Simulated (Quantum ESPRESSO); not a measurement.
## Energy of SbAs along an even scaling of the cell

System: SbAs (R3m, 2 atoms in the cell).
Method: Kohn-Sham DFT of a periodic cell, r2SCAN, SG15 PBE 1.2, no spin polarisation (Quantum ESPRESSO 7.5).

The 7 runs differ only in the geometry, by an even scaling of the cell at fixed fractional positions. The structure derives from a Materials Project entry.

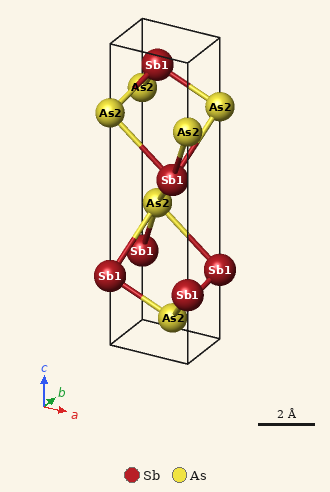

Figure 1. The structure of run 4 (ball-and-stick view of the cell 3 times as large as that of the calculation, set on its symmetry axes, seen slightly off an axis; atoms are numbered from 1 in the order of the input).

### Input of run 4
```
&CONTROL
  calculation = 'scf'
  prefix = 'pwscf'
  outdir = './tmp'
  pseudo_dir = './pseudo'
  tstress = .true.
  disk_io = 'nowf'
/
&SYSTEM
  ibrav = 0
  nat = 2
  ntyp = 2
  ecutwfc = 70
  nbnd = 16
  input_dft = 'r2scan'
  occupations = 'smearing'
  smearing = 'fd'
  degauss = 0.00367493
  nosym = .true.
  nr1 = 48
  nr2 = 48
  nr3 = 48
/
&ELECTRONS
  conv_thr = 1d-08
  electron_maxstep = 120
  mixing_beta = 0.5
/
ATOMIC_SPECIES
Sb   121.7600 Sb_ONCV_PBE-1.2.upf
As    74.9216 As_ONCV_PBE-1.2.upf
CELL_PARAMETERS angstrom
   2.0327141219    1.1735880455    3.7165943000
  -2.0327141219    1.1735880455    3.7165943000
   0.0000000000   -2.3471760909    3.7165943000
ATOMIC_POSITIONS crystal
Sb     0.7709015900    0.7709015900    0.7709015900
As     0.2291004100    0.2291004100    0.2291004100
K_POINTS automatic
4 4 4 0 0 0
```

Command:
```bash
OMP_NUM_THREADS=1 mpirun -n 4 pw.x -nk 2 -in pw.in > pw.out
```

Lattice vectors (Å) and fractional positions of run 4:
```
   2.032714    1.173588    3.716594
  -2.032714    1.173588    3.716594
   0.000000   -2.347176    3.716594
Sb  0.770902  0.770902  0.770902
As  0.229100  0.229100  0.229100
```

Run 2 differs from it as follows:
```diff
-   2.0327141219    1.1735880455    3.7165943000
-  -2.0327141219    1.1735880455    3.7165943000
-   0.0000000000   -2.3471760909    3.7165943000
+   2.0052416444    1.1577268032    3.6663638952
+  -2.0052416444    1.1577268032    3.6663638952
+   0.0000000000   -2.3154536064    3.6663638952
```

### Results, with one run withheld

| run | volume per atom (Å³) | free energy per atom, from the lowest run given (meV) | pressure (GPa) | gap on the mesh (eV) |
| --- | --- | --- | --- | --- |
| 1 | 25.003 | 15.91 | 3.95 | 0.21 |
| 2 | 25.535 | ? | ? | ? |
| 3 | 26.067 | 0.44 | 0.79 | 0.22 |
| 4 | 26.599 | 0.00 | −0.54 | 0.22 |
| 5 | 27.131 | 3.75 | −1.73 | 0.22 |
| 6 | 27.663 | 11.24 | −2.79 | 0.23 |
| 7 | 28.194 | 22.07 | −3.74 | 0.24 |

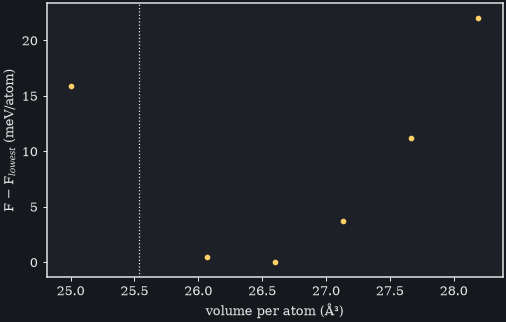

Figure 2. Free energy per atom of the runs given; the dotted line marks run 2.

Estimate the energy of run 2 from the others.

A cubic polynomial in V^(−2/3) (the Birch–Murnaghan form), fitted to the 6 runs given, misses them by under 0.01 meV per atom. With x = V^(−2/3) − 0.11183 Å⁻², it reads F = 0.60505 − 1903.8 x + 9.4432e+05 x² + 2.1376e+06 x³ (meV per atom). At run 2 it gives 5.56 meV per atom, and the run itself gives 5.56. The slope of the fit gives a pressure −dF/dV of 2.30 GPa there, and the run prints 2.28 GPa. The fit has its minimum at 26.384 Å³ per atom, where V d²F/dV² gives 65.3 GPa. Cell shape and fractional positions are held, so this is the stiffness under even scaling; the relaxed bulk modulus wasn't computed. The gap on the mesh goes, without turning, from 0.21 eV in run 1 to 0.24 eV in run 7; run 2 has 0.21 eV. These are gaps of this functional on this mesh, which can miss the band edges; they aren't the measured gap.

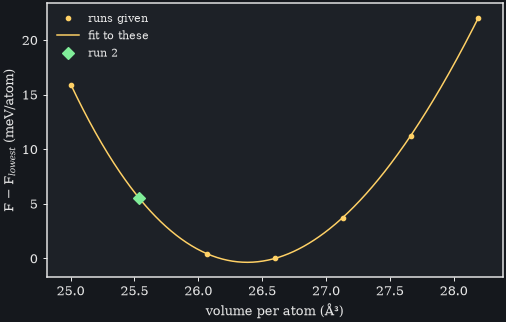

Figure 3. The fit and the withheld run.

### Some lines of the output (run 2)
```
[...]
     unit-cell volume          =     344.6325 (a.u.)^3
     number of k points=    36  Fermi-Dirac smearing, width (Ry)=  0.0037
     total energy              =    -152.96669154 Ry
     total energy              =    -153.06251151 Ry
     total energy              =    -153.06687502 Ry
     total energy              =    -153.06829142 Ry
     total energy              =    -153.06833943 Ry
     total energy              =    -153.06834362 Ry
     total energy              =    -153.06834394 Ry
     the Fermi energy is    10.0767 ev
!    total energy              =    -153.06834396 Ry
     The total energy is F=E-TS. E is the sum of the following terms:
     Computing stress (Cartesian axis) and pressure
          total   stress  (Ry/bohr**3)                   (kbar)     P=       22.83
```

Notes: Further notes kept with the run: potentials made for another functional. Points of doubt noted for this run: coarse mesh; potentials made for another functional.

Time and hardware: 7 timed runs behind this (r2SCAN single point; inputs of 2 atoms) took 15 to 18 s of wall time each (median 17 s), on 4 MPI ranks of AMD EPYC 9R45 (Zen 5). The hosts were shared with other jobs, which can slow a run.
